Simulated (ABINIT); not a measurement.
# AlN: electron–phonon self-energy of the band edges in ABINIT

Aim: the zero-point and thermal shift of the gap of AlN in non-adiabatic Allen–Heine–Cardona theory.

Method: DFT LDA, scalar-relativistic, plane waves, PseudoDojo norm-conserving pseudopotentials, in ABINIT 10.8.3.

**1. The structure**

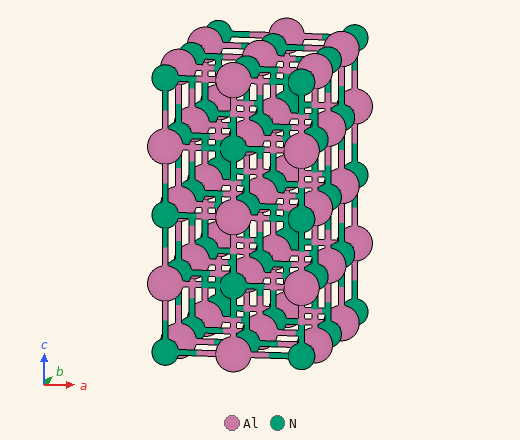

The cell as given, slightly off an axis (aluminium pink, nitrogen teal). 1×2×2 cells are drawn. This picture shows the conventional cell, with its axes. Some periodic images of atoms are drawn too.

**2. Relaxing the structure**

Band edges move by tens of meV for each per cent of volume, so cell and ions are relaxed before anything is read from the bands.

relax.abi

```
# relaxation
ionmov 2
optcell 2
ecutsm 0.5
dilatmx 1.08
ntime 40
tolmxf 2.0d-06
tolvrs 1.0d-14
prtwf 0
prtden 0
chksymtnons 0

# basis, mesh and filling
ecut 42.0
ngkpt 6 6 6
nshiftk 1
shiftk 0.0 0.0 0.0
istwfk *1
occopt 1
nband 4
nstep 100
diemac 9.0
prtebands 0
prtgsr 0

# cell and atoms
acell 5.437201167 5.437201167 5.437201167
rprim 
    -0.7071067812 0.0 0.7071067812
    0.0 0.7071067812 0.7071067812
    -0.7071067812 0.7071067812 0.0
ntypat 2
znucl 13 7
natom 2
typat 1 2
xred 
    0.5 0.5 0.5
    0.0 0.0 0.0
pp_dirpath "./pseudo"
pseudos "Al.upf, N.upf"
```

On the command line:

```bash
OMP_NUM_THREADS=1 mpirun -n 4 abinit relax.abi > relax.log
```

Numbers of over 12 decimals in the logs are rounded to 6 here.

Output:

```text
- input  file    -> relax.abi
- output file    -> relax.abo
- root for input  files -> relaxi
- root for output files -> relaxo

 Symmetries : space group Fm -3 m (#225); Bravais cF (face-center cubic)
================================================================================
 Values of the parameters that define the memory need of the present run
     intxc =       0    ionmov =       2      iscf =       7    lmnmax =       6
[...]
0.01389    0.11111    0.11111    0.05556
           xangst     -2.0018179876E+00  2.0018179876E+00  2.0018179876E+00
[...]
xcart     -3.7828877505E+00  3.7828877505E+00  3.7828877505E+00
                       0.0000000000E+00  0.0000000000E+00  0.0000000000E+00
             xred      5.0000000000E-01  5.0000000000E-01  5.0000000000E-01
                       0.0000000000E+00  0.0000000000E+00  0.0000000000E+00
            znucl       13.00000    7.00000

================================================================================
[key lines of the parts left out:]
pressure_GPa:  -7.0716E-07
Total energy (etotal) [Ha]= -1.28363834356131E+01
```

Run time: 6.9 s. Hardware: 4 MPI ranks of Arm Neoverse V1, shared host; peak memory 0.07 GiB; 27 s of CPU time.

Relaxation path:

| step | energy less that of the first step (eV) | largest force (eV/Å) | volume (Å³) |
| --- | --- | --- | --- |
| 1 | 0.0000 | 0.0000 | 16.84 |
| 2 | -0.0299 | 0.0000 | 16.22 |
| 3 | -0.0316 | 0.0000 | 16.03 |
| 4 | -0.0316 | 0.0000 | 16.04 |
| 5 | -0.0316 | 0.0000 | 16.04 |

| conventional cell, symmetrised | before | after | change |
| --- | --- | --- | --- |
| a (Å) | 4.069 | 4.004 | -1.6 % |
| b (Å) | 4.069 | 4.004 | -1.6 % |
| c (Å) | 4.069 | 4.004 | -1.6 % |
| volume (Å³/atom) | 8.42 | 8.02 | -4.7 % |

The relaxed structure:

```
Al N
1.0
    -2.00182    0.00000    2.00182
     0.00000    2.00182    2.00182
    -2.00182    2.00182    0.00000
Al N
1 1
Direct
  0.50000 0.50000 0.50000
  0.00000 0.00000 0.00000
```

Numbers from this step:

| Quantity | Value |
| --- | --- |
| free energy | -349.2958 eV |
| volume per atom | 8.022 Å³ |
| pressure | -7.07e-7 GPa |

The cell shrank by 4.7 % in volume.

**3. Ground state**

The ground state, with its potential written out for the Sternheimer part of the self-energy.

gs.abi

```
# ground state
tolvrs 1.0d-16
prtden 1
prtwf 1

# basis, mesh and filling
ecut 42.0
ngkpt 8 8 8
nshiftk 1
shiftk 0.0 0.0 0.0
istwfk *1
occopt 1
nband 4
nstep 100
diemac 9.0
prtebands 0
prtgsr 0

# cell and atoms
acell 5.349811162 5.349811162 5.349811162
rprim 
    -0.7071067812 0.0 0.7071067812
    0.0 0.7071067812 0.7071067812
    -0.7071067812 0.7071067812 0.0
ntypat 2
znucl 13 7
natom 2
typat 1 2
xred 
    0.5 0.5 0.5
    0.0 0.0 0.0
pp_dirpath "./pseudo"
pseudos "Al.upf, N.upf"

prtpot 1
```

On the command line:

```bash
OMP_NUM_THREADS=1 mpirun -n 4 abinit gs.abi > gs.log
```

Output:

```text
- input  file    -> gs.abi
- output file    -> gs.abo
- root for input  files -> gsi
- root for output files -> gso

 Symmetries : space group Fm -3 m (#225); Bravais cF (face-center cubic)
================================================================================
 Values of the parameters that define the memory need of the present run
     intxc =       0    ionmov =       0      iscf =       7    lmnmax =       6
     lnmax =       6     mgfft =      32  mpssoang =       3    mqgrid =    3001
[...]
0.04688    0.09375    0.04688    0.02344    0.01172
           xangst     -2.0018179878E+00  2.0018179878E+00  2.0018179878E+00
[...]
xcart     -3.7828877508E+00  3.7828877508E+00  3.7828877508E+00
                       0.0000000000E+00  0.0000000000E+00  0.0000000000E+00
             xred      5.0000000000E-01  5.0000000000E-01  5.0000000000E-01
                       0.0000000000E+00  0.0000000000E+00  0.0000000000E+00
            znucl       13.00000    7.00000

================================================================================
[key lines of the parts left out:]
pressure_GPa:  -1.1876E-02
```

Run time: 3.2 s. Hardware: 4 MPI ranks; peak memory 0.07 GiB; 12 s of CPU time.

This step gave:

* free energy: -349.3006 eV
* pressure: -0.01188 GPa

The run ends at a pressure of -0.01 GPa.

**4. Phonons and first-order potentials**

Phonons and first-order potentials on the 4×4×4 mesh, with the field response for the long-range dipole terms.

dfpt.abi

```
ndtset 9

# common to the responses
getwfk_filepath "gso_WFK"
nqpt 1
kptopt 3
rfphon 1
rfatpol 1 2
rfdir 1 1 1
tolvrs 1.0d-08
prtpot 1
prtwf 0
prepgkk 0

# d/dk
qpt1 0.0 0.0 0.0
kptopt1 2
rfphon1 0
rfelfd1 2
iscf1 -3
tolvrs1 0.0
tolwfr1 1.0d-18
prtwf1 1
prtpot1 0

# zone centre: displacements and field
qpt2 0.0 0.0 0.0
kptopt2 2
rfelfd2 3
getddk2 1

# the other wavevectors
qpt3 0.25 0.0 0.0
qpt4 0.5 0.0 0.0
qpt5 0.25 0.25 0.0
qpt6 0.5 0.25 0.0
qpt7 -0.25 0.25 0.0
qpt8 0.5 0.5 0.0
qpt9 -0.25 0.5 0.25
getwfq_filepath3 "gso_WFK"
getwfq_filepath4 "gso_WFK"
getwfq_filepath5 "gso_WFK"
getwfq_filepath6 "gso_WFK"
getwfq_filepath7 "gso_WFK"
getwfq_filepath8 "gso_WFK"
getwfq_filepath9 "gso_WFK"

# basis, mesh and filling
ecut 42.0
ngkpt 8 8 8
nshiftk 1
shiftk 0.0 0.0 0.0
istwfk *1
occopt 1
nband 4
nstep 100
diemac 9.0
prtebands 0
prtgsr 0

# cell and atoms
acell 5.349811162 5.349811162 5.349811162
rprim 
    -0.7071067812 0.0 0.7071067812
    0.0 0.7071067812 0.7071067812
    -0.7071067812 0.7071067812 0.0
ntypat 2
znucl 13 7
natom 2
typat 1 2
xred 
    0.5 0.5 0.5
    0.0 0.0 0.0
pp_dirpath "./pseudo"
pseudos "Al.upf, N.upf"
```

On the command line:

```bash
OMP_NUM_THREADS=1 mpirun -n 4 abinit dfpt.abi > dfpt.log
```

Output:

```text
- input  file    -> dfpt.abi
- output file    -> dfpt.abo
- root for input  files -> dfpti
- root for output files -> dfpto

 DATASET    1 : space group Fm -3 m (#225); Bravais cF (face-center cubic)
================================================================================
 Values of the parameters that define the memory need for DATASET  1 (RF).
     intxc =       0      iscf =      -3    lmnmax =       6     lnmax =       6
     mgfft =      32  mpssoang =       3    mqgrid =    3001     natom =       2
[...]
[...]
                       outvars : Printing only first  50 k-points.
           xangst     -2.0018179878E+00  2.0018179878E+00  2.0018179878E+00
[...]
xcart     -3.7828877508E+00  3.7828877508E+00  3.7828877508E+00
                       0.0000000000E+00  0.0000000000E+00  0.0000000000E+00
             xred      5.0000000000E-01  5.0000000000E-01  5.0000000000E-01
                       0.0000000000E+00  0.0000000000E+00  0.0000000000E+00
            znucl       13.00000    7.00000

================================================================================
```

Wall time 6.6 min (4 MPI ranks); peak memory 0.12 GiB; 26 min of CPU time.

ε∞:

```
4.99 0.00 0.00
0.00 4.99 0.00
0.00 0.00 4.99
```

The ε∞ is isotropic, 4.99.

**5. Bands for the sum, k-mesh 4×4×4**

The sum over wavevectors needs wavefunctions at k + q, with a few empty bands.

nscf4_14.abi

```
# bands on the mesh of the sum
iscf -2
getden_filepath "gso_DEN"
tolwfr 1.0d-16
nbdbuf 4
prtwf 1

# basis, mesh and filling
ecut 42.0
ngkpt 4 4 4
nshiftk 1
shiftk 0.0 0.0 0.0
istwfk *1
occopt 1
nband 18
nstep 100
diemac 9.0
prtebands 0
prtgsr 0

# cell and atoms
acell 5.349811162 5.349811162 5.349811162
rprim 
    -0.7071067812 0.0 0.7071067812
    0.0 0.7071067812 0.7071067812
    -0.7071067812 0.7071067812 0.0
ntypat 2
znucl 13 7
natom 2
typat 1 2
xred 
    0.5 0.5 0.5
    0.0 0.0 0.0
pp_dirpath "./pseudo"
pseudos "Al.upf, N.upf"
```

On the command line:

```bash
OMP_NUM_THREADS=1 mpirun -n 4 abinit nscf4_14.abi > nscf4_14.log
```

Output:

```text
- input  file    -> nscf4_14.abi
- output file    -> nscf4_14.abo
- root for input  files -> nscf4_14i
- root for output files -> nscf4_14o

 Symmetries : space group Fm -3 m (#225); Bravais cF (face-center cubic)
================================================================================
 Values of the parameters that define the memory need of the present run
     intxc =       0    ionmov =       0      iscf =      -2    lmnmax =       6
     lnmax =       6     mgfft =      32  mpssoang =       3    mqgrid =    3001
[...]
typat      1  2
              wtk        0.01563    0.12500    0.06250    0.09375    0.37500    0.18750
                         0.04688    0.09375
           xangst     -2.0018179878E+00  2.0018179878E+00  2.0018179878E+00
[...]
xcart     -3.7828877508E+00  3.7828877508E+00  3.7828877508E+00
                       0.0000000000E+00  0.0000000000E+00  0.0000000000E+00
             xred      5.0000000000E-01  5.0000000000E-01  5.0000000000E-01
                       0.0000000000E+00  0.0000000000E+00  0.0000000000E+00
            znucl       13.00000    7.00000

================================================================================
```

The job ended after 2.8 s (4 MPI ranks; peak memory 0.06 GiB).

This step gave:

| Quantity | Value |
| --- | --- |
| gap on the mesh of this run | 4.767 eV |

**6. The electron–phonon self-energy, k-mesh 4×4×4, fine mesh 4×4×4**

The Fan–Migdal and Debye–Waller terms at the band edges. High empty bands enter by the Sternheimer equation, and the divergence of polar coupling at the zone centre is integrated analytically.

eph_q4.abi

```
# electron-phonon self-energy
optdriver 7
eph_task 4
getddb_filepath "merged_DDB"
getdvdb_filepath "merged_DVDB"
getwfk_filepath "nscf4_14o_WFK"
getpot_filepath "gso_POT"
ddb_ngqpt 4 4 4
eph_ngqpt_fine 4 4 4
eph_stern 1
eph_intmeth 1
zcut 0.01 eV
tmesh 0.0 100.0 9
gw_qprange 0
symsigma 1
eph_frohl_ntheta 12
nfreqsp 241
freqspmax 2.4 eV
prtphdos 0
mixprec 1
boxcutmin 1.1
tolwfr 1.0d-14

# basis, mesh and filling
ecut 42.0
ngkpt 4 4 4
nshiftk 1
shiftk 0.0 0.0 0.0
istwfk *1
occopt 1
nband 14
nstep 100
diemac 9.0
prtebands 0
prtgsr 0

# cell and atoms
acell 5.349811162 5.349811162 5.349811162
rprim 
    -0.7071067812 0.0 0.7071067812
    0.0 0.7071067812 0.7071067812
    -0.7071067812 0.7071067812 0.0
ntypat 2
znucl 13 7
natom 2
typat 1 2
xred 
    0.5 0.5 0.5
    0.0 0.0 0.0
pp_dirpath "./pseudo"
pseudos "Al.upf, N.upf"
```

mrgddb.in

```
merged_DDB
merged
8
dfpto_DS2_DDB
dfpto_DS3_DDB
dfpto_DS4_DDB
dfpto_DS5_DDB
dfpto_DS6_DDB
dfpto_DS7_DDB
dfpto_DS8_DDB
dfpto_DS9_DDB
```

mrgdv.in

```
merged_DVDB
merged
28
dfpto_DS2_POT1
dfpto_DS2_POT4
dfpto_DS3_POT1
dfpto_DS3_POT2
dfpto_DS3_POT4
dfpto_DS3_POT5
dfpto_DS4_POT1
dfpto_DS4_POT2
dfpto_DS4_POT4
dfpto_DS4_POT5
dfpto_DS5_POT1
dfpto_DS5_POT4
dfpto_DS6_POT1
dfpto_DS6_POT2
dfpto_DS6_POT3
dfpto_DS6_POT4
dfpto_DS6_POT5
dfpto_DS6_POT6
dfpto_DS7_POT1
dfpto_DS7_POT3
dfpto_DS7_POT4
dfpto_DS7_POT6
dfpto_DS8_POT1
dfpto_DS8_POT4
dfpto_DS9_POT1
dfpto_DS9_POT2
dfpto_DS9_POT4
dfpto_DS9_POT5
```

On the command line:

```bash
OMP_NUM_THREADS=1 mpirun -n 4 abinit eph_q4.abi > eph_q4.log
```

Output:

```text
- input  file    -> eph_q4.abi
- output file    -> eph_q4.abo
- root for input  files -> eph_q4i
- root for output files -> eph_q4o

 Symmetries : space group Fm -3 m (#225); Bravais cF (face-center cubic)
================================================================================
 Values of the parameters that define the memory need of the present run
     intxc =       0    ionmov =       0      iscf =       7    lmnmax =       6
     lnmax =       6     mgfft =      18  mpssoang =       3    mqgrid =    3001
[...]
tolwfr      1.00000000E-14
            tmesh      0.00000000E+00  1.00000000E+02  9.00000000E+00
            typat      1  2
           xangst     -2.0018179878E+00  2.0018179878E+00  2.0018179878E+00
[...]
xcart     -3.7828877508E+00  3.7828877508E+00  3.7828877508E+00
                       0.0000000000E+00  0.0000000000E+00  0.0000000000E+00
             xred      5.0000000000E-01  5.0000000000E-01  5.0000000000E-01
                       0.0000000000E+00  0.0000000000E+00  0.0000000000E+00
             zcut      3.67493222E-04 Hartree
            znucl       13.00000    7.00000

================================================================================
```

Wall time 4 s (4 MPI ranks); peak memory 0.08 GiB.

Bands 1 to 4 are filled. Self energy, by row:

| T (K) | k1 | k2 | k3 | band | E_KS (eV) | E_QP (eV) | E_QP - E_KS (eV) | Re Sigma(E_KS) (eV) | Im Sigma(E_KS) (eV) | Z | Fan-Migdal (eV) | Debye-Waller (eV) |
| --- | --- | --- | --- | --- | --- | --- | --- | --- | --- | --- | --- | --- |
| 0 | 0 | 0 | 0 | 2 | 9.845 | 10.13 | 0.284 | 0.309 | -0.001 | 0.918 | -2.377 | 2.686 |
| 0 | 0 | 0 | 0 | 3 | 9.845 | 10.13 | 0.284 | 0.309 | -0.001 | 0.918 | -2.377 | 2.686 |
| 0 | 0 | 0 | 0 | 4 | 9.845 | 10.13 | 0.284 | 0.309 | -0.001 | 0.918 | -2.377 | 2.686 |
| 0 | 0 | 0 | 0 | 5 | 16.05 | 15.64 | -0.407 | -0.458 | -0.001 | 0.888 | -0.784 | 0.326 |
| 300 | 0 | 0 | 0 | 2 | 9.845 | 10.13 | 0.285 | 0.315 | -0.001 | 0.903 | -2.918 | 3.233 |
| 300 | 0 | 0 | 0 | 3 | 9.845 | 10.13 | 0.285 | 0.315 | -0.001 | 0.903 | -2.918 | 3.233 |
| 300 | 0 | 0 | 0 | 4 | 9.845 | 10.13 | 0.285 | 0.315 | -0.001 | 0.903 | -2.918 | 3.233 |
| 300 | 0 | 0 | 0 | 5 | 16.05 | 15.63 | -0.423 | -0.492 | -0.002 | 0.859 | -0.895 | 0.403 |
| 600 | 0 | 0 | 0 | 2 | 9.845 | 10.13 | 0.291 | 0.338 | -0.002 | 0.86 | -4.569 | 4.907 |
| 600 | 0 | 0 | 0 | 3 | 9.845 | 10.13 | 0.291 | 0.338 | -0.002 | 0.86 | -4.569 | 4.907 |
| 600 | 0 | 0 | 0 | 4 | 9.845 | 10.13 | 0.291 | 0.338 | -0.002 | 0.86 | -4.569 | 4.907 |
| 600 | 0 | 0 | 0 | 5 | 16.05 | 15.6 | -0.452 | -0.611 | -0.004 | 0.74 | -1.233 | 0.622 |
| 0 | 0.5 | 0.5 | 0 | 3 | 6.96 | 7.176 | 0.216 | 0.236 | -0.001 | 0.915 | -1.583 | 1.82 |
| 0 | 0.5 | 0.5 | 0 | 4 | 6.96 | 7.176 | 0.216 | 0.236 | -0.001 | 0.915 | -1.583 | 1.82 |
| 0 | 0.5 | 0.5 | 0 | 5 | 14.61 | 14.31 | -0.304 | -0.312 | 0 | 0.976 | -0.432 | 0.12 |
| 300 | 0.5 | 0.5 | 0 | 3 | 6.96 | 7.171 | 0.211 | 0.234 | -0.001 | 0.902 | -1.96 | 2.193 |
| 300 | 0.5 | 0.5 | 0 | 4 | 6.96 | 7.171 | 0.211 | 0.234 | -0.001 | 0.902 | -1.96 | 2.193 |
| 300 | 0.5 | 0.5 | 0 | 5 | 14.61 | 14.3 | -0.314 | -0.323 | 0 | 0.971 | -0.495 | 0.171 |
| 600 | 0.5 | 0.5 | 0 | 3 | 6.96 | 7.156 | 0.196 | 0.227 | -0.002 | 0.863 | -3.105 | 3.332 |
| 600 | 0.5 | 0.5 | 0 | 4 | 6.96 | 7.156 | 0.196 | 0.227 | -0.002 | 0.863 | -3.105 | 3.332 |
| 600 | 0.5 | 0.5 | 0 | 5 | 14.61 | 14.27 | -0.342 | -0.358 | 0 | 0.956 | -0.648 | 0.289 |

Non-adiabatic Allen-Heine-Cardona theory, fixed cell. Table of shift of the fundamental gap, on the mass shell by temperature:

| temperature (K) | shift of the fundamental gap, on the mass shell (meV) |
| --- | --- |
| 0 | -621 |
| 100 | -622 |
| 200 | -627 |
| 300 | -638 |
| 400 | -655 |
| 500 | -674 |
| 600 | -696 |
| 700 | -720 |
| 800 | -743 |

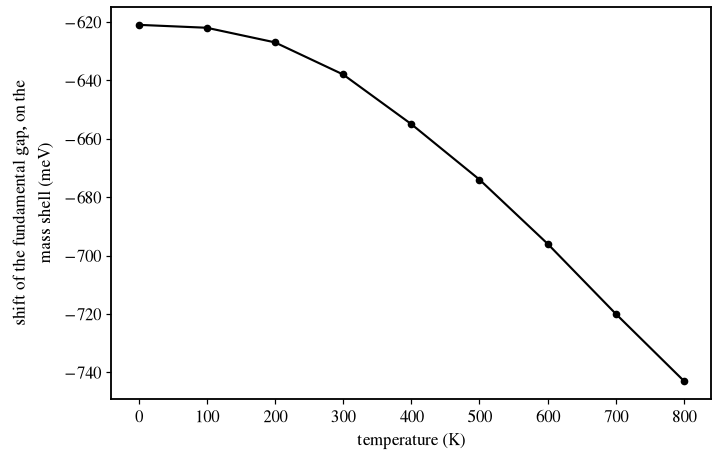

Shift of the fundamental gap, on the mass shell against temperature.

**7. Self-energy, k-mesh 8×8×8, fine mesh 8×8×8**

A denser mesh for the sum, with the potentials interpolated from the coarse one.

eph_q8.abi, as its differences from eph_q4.abi of step 6:

```diff
@@ -5,6 +5,6 @@
 getdvdb_filepath "merged_DVDB"
-getwfk_filepath "nscf4_14o_WFK"
+getwfk_filepath "nscf8_14o_WFK"
 getpot_filepath "gso_POT"
 ddb_ngqpt 4 4 4
-eph_ngqpt_fine 4 4 4
+eph_ngqpt_fine 8 8 8
 eph_stern 1
@@ -25,3 +25,3 @@
 ecut 42.0
-ngkpt 4 4 4
+ngkpt 8 8 8
 nshiftk 1
```

On the command line:

```bash
OMP_NUM_THREADS=1 mpirun -n 4 abinit eph_q8.abi > eph_q8.log
```

Output:

```text
- input  file    -> eph_q8.abi
- output file    -> eph_q8.abo
- root for input  files -> eph_q8i
- root for output files -> eph_q8o

 Symmetries : space group Fm -3 m (#225); Bravais cF (face-center cubic)
================================================================================
 Values of the parameters that define the memory need of the present run
     intxc =       0    ionmov =       0      iscf =       7    lmnmax =       6
     lnmax =       6     mgfft =      18  mpssoang =       3    mqgrid =    3001
[...]
tolwfr      1.00000000E-14
            tmesh      0.00000000E+00  1.00000000E+02  9.00000000E+00
            typat      1  2
           xangst     -2.0018179878E+00  2.0018179878E+00  2.0018179878E+00
[...]
xcart     -3.7828877508E+00  3.7828877508E+00  3.7828877508E+00
                       0.0000000000E+00  0.0000000000E+00  0.0000000000E+00
             xred      5.0000000000E-01  5.0000000000E-01  5.0000000000E-01
                       0.0000000000E+00  0.0000000000E+00  0.0000000000E+00
             zcut      3.67493222E-04 Hartree
            znucl       13.00000    7.00000

================================================================================
```

It took 8.3 s on 4 MPI ranks; peak memory 0.08 GiB.

Bands 1 to 4 are filled; E_QP and Z are left blank where the level sits near a pole and the linearised equation fails. Self energy, by row:

| T (K) | k1 | k2 | k3 | band | E_KS (eV) | E_QP (eV) | E_QP - E_KS (eV) | Re Sigma(E_KS) (eV) | Im Sigma(E_KS) (eV) | Z | Fan-Migdal (eV) | Debye-Waller (eV) |
| --- | --- | --- | --- | --- | --- | --- | --- | --- | --- | --- | --- | --- |
| 0 | 0 | 0 | 0 | 2 | 9.845 | 10.03 | 0.181 | 0.217 | -0.002 | 0.833 | -2.513 | 2.73 |
| 0 | 0 | 0 | 0 | 3 | 9.845 | 10.03 | 0.181 | 0.217 | -0.002 | 0.833 | -2.513 | 2.73 |
| 0 | 0 | 0 | 0 | 4 | 9.845 | 10.03 | 0.181 | 0.217 | -0.002 | 0.833 | -2.513 | 2.73 |
| 0 | 0 | 0 | 0 | 5 | 16.05 | 15.76 | -0.296 | -0.355 | -0.002 | 0.835 | -0.687 | 0.332 |
| 300 | 0 | 0 | 0 | 2 | 9.845 | 10.03 | 0.181 | 0.227 | -0.003 | 0.796 | -3.16 | 3.388 |
| 300 | 0 | 0 | 0 | 3 | 9.845 | 10.03 | 0.181 | 0.227 | -0.003 | 0.796 | -3.16 | 3.388 |
| 300 | 0 | 0 | 0 | 4 | 9.845 | 10.03 | 0.181 | 0.227 | -0.003 | 0.796 | -3.16 | 3.388 |
| 300 | 0 | 0 | 0 | 5 | 16.05 | 15.74 | -0.31 | -0.391 | -0.003 | 0.793 | -0.814 | 0.423 |
| 600 | 0 | 0 | 0 | 2 | 9.845 | 10.03 | 0.18 | 0.271 | -0.005 | 0.664 | -4.938 | 5.209 |
| 600 | 0 | 0 | 0 | 3 | 9.845 | 10.03 | 0.18 | 0.271 | -0.005 | 0.664 | -4.938 | 5.209 |
| 600 | 0 | 0 | 0 | 4 | 9.845 | 10.03 | 0.18 | 0.271 | -0.005 | 0.664 | -4.938 | 5.209 |
| 600 | 0 | 0 | 0 | 5 | 16.05 | 15.71 | -0.345 | -0.511 | -0.005 | 0.674 | -1.172 | 0.661 |
| 0 | 0.5 | 0.5 | 0 | 3 | 6.96 | - | - | -0.084 | -0.085 | - | -1.933 | 1.85 |
| 0 | 0.5 | 0.5 | 0 | 4 | 6.96 | - | - | -0.084 | -0.085 | - | -1.933 | 1.85 |
| 0 | 0.5 | 0.5 | 0 | 5 | 14.61 | 14.41 | -0.201 | -0.21 | 0 | 0.955 | -0.333 | 0.122 |
| 300 | 0.5 | 0.5 | 0 | 3 | 6.96 | - | - | -0.096 | -0.09 | - | -2.394 | 2.298 |
| 300 | 0.5 | 0.5 | 0 | 4 | 6.96 | - | - | -0.096 | -0.09 | - | -2.394 | 2.298 |
| 300 | 0.5 | 0.5 | 0 | 5 | 14.61 | 14.4 | -0.213 | -0.225 | -0.001 | 0.948 | -0.406 | 0.181 |
| 600 | 0.5 | 0.5 | 0 | 3 | 6.96 | - | - | -0.138 | -0.11 | - | -3.676 | 3.537 |
| 600 | 0.5 | 0.5 | 0 | 4 | 6.96 | - | - | -0.138 | -0.11 | - | -3.676 | 3.537 |
| 600 | 0.5 | 0.5 | 0 | 5 | 14.61 | 14.36 | -0.25 | -0.27 | -0.001 | 0.926 | -0.579 | 0.309 |

Non-adiabatic Allen-Heine-Cardona theory, fixed cell. The shift of the fundamental gap, on the mass shell by temperature:

| temperature (K) | shift of the fundamental gap, on the mass shell (meV) |
| --- | --- |
| 0 | -427 |
| 100 | -429 |
| 200 | -436 |
| 300 | -452 |
| 400 | -477 |
| 500 | -507 |
| 600 | -541 |
| 700 | -579 |
| 800 | -618 |

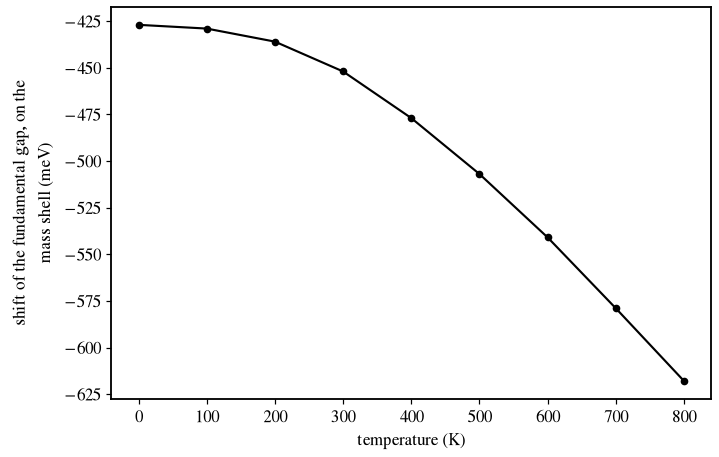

Shift of the fundamental gap, on the mass shell, plotted against temperature.

On the mass shell the zero-point shift moves by +194 meV from the mesh before.

(Part 1 of 2 ends here.)

[Launcher and loader lines and one remark on files are left out of these logs.]

[Logs are printed without paths, hosts, clocks, repeated set-up lines and the standing remarks that a program may print on its own settings, such as how far it seeks lower states.]

[Hosts, paths, dates, database ids (printed as entryN), source tags and the programs' standing remarks are cut or masked in the printed files.]
